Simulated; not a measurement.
System: KCl, space group Fm-3m (No. 225).

Starting cell:
```xyz
2
Lattice="0.0000 3.1561 3.1561 3.1561 0.0000 3.1561 3.1561 3.1561 0.0000" Properties=species:S:1:pos:R:3 pbc="T T T"
K     0.0000    0.0000    0.0000
Cl    3.1561    3.1561    3.1561
```

Method: biaxial strain in the xy plane and strain along z of a crystal, fractional coordinates fixed, by plane-wave density functional theory with PAW datasets, free energies less that of the undisturbed cell. Level: PBE, no spin polarisation.

```tsv
setting	value
wave cutoff	420 eV
k mesh	6×6×6
occupations	Gaussian
smearing width	0.05 eV
k shift	(0, 0, 0) (mesh steps)
start	as given
```

What does the calculation give for the map of the energy change over strain zz and strain xx = yy? The grid: strain zz −0.08, −0.04, 0, 0.04, 0.08 ; strain xx = yy −0.08, −0.04, 0, 0.04, 0.08.

At the origin the energy is lower than all eight neighbouring grid points, so a minimum lies at or close to the given structure. The energy change is least, 0 meV/atom, at strain zz of 0 and strain xx = yy of 0, and largest, 171 meV/atom, at strain zz of −0.08 and strain xx = yy of −0.08. Near the origin the softest direction lies along strain zz, turned by about 12° so that strain xx = yy takes the opposite sign; the curvature across the valley is 2.5 times that along it.

Energy change (meV/atom); rows strain xx = yy, columns strain zz:
```json
{"": "-0.08", "-0.08": "171", "-0.04": "127", "0": "106", "0.04": "100", "0.08": "101"}
{"": "-0.04", "-0.08": "84", "-0.04": "44", "0": "27", "0.04": "25", "0.08": "30"}
{"": "0", "-0.08": "49", "-0.04": "13", "0": "0", "0.04": "1", "0.08": "10"}
{"": "0.04", "-0.08": "44", "-0.04": "13", "0": "4", "0.04": "9", "0.08": "22"}
{"": "0.08", "-0.08": "58", "-0.04": "31", "0": "27", "0.04": "36", "0.08": "52"}
```

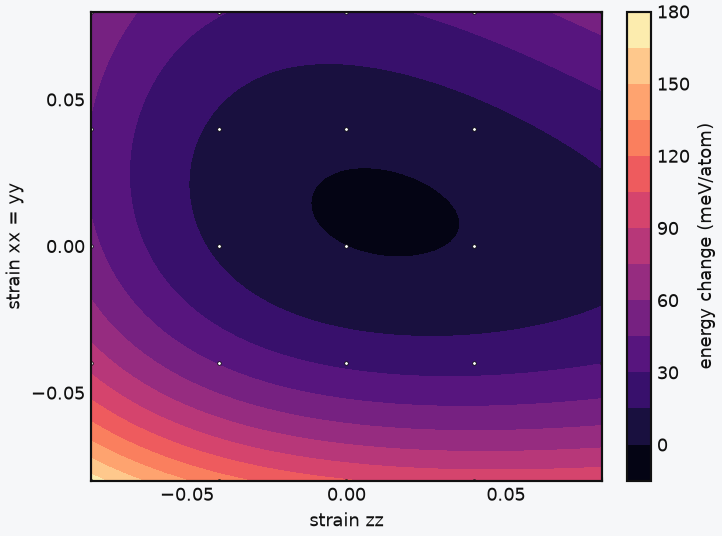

Limits of the calculation: reference crystal is not relaxed.

Time and hardware: 25 of the runs behind this (PBE single point; inputs of 2 atoms) took 1.1 to 2.1 s of wall time each (median 1.5 s), on one thread of Arm Neoverse V1 or Arm Neoverse V2. Launch command: `dft run input.yaml --threads 1 --pin off --max-ram 2560MiB --backend cpu --events-out ev --progress --plain --runs-dir out`. The hosts were shared with other jobs. The program was a development build.
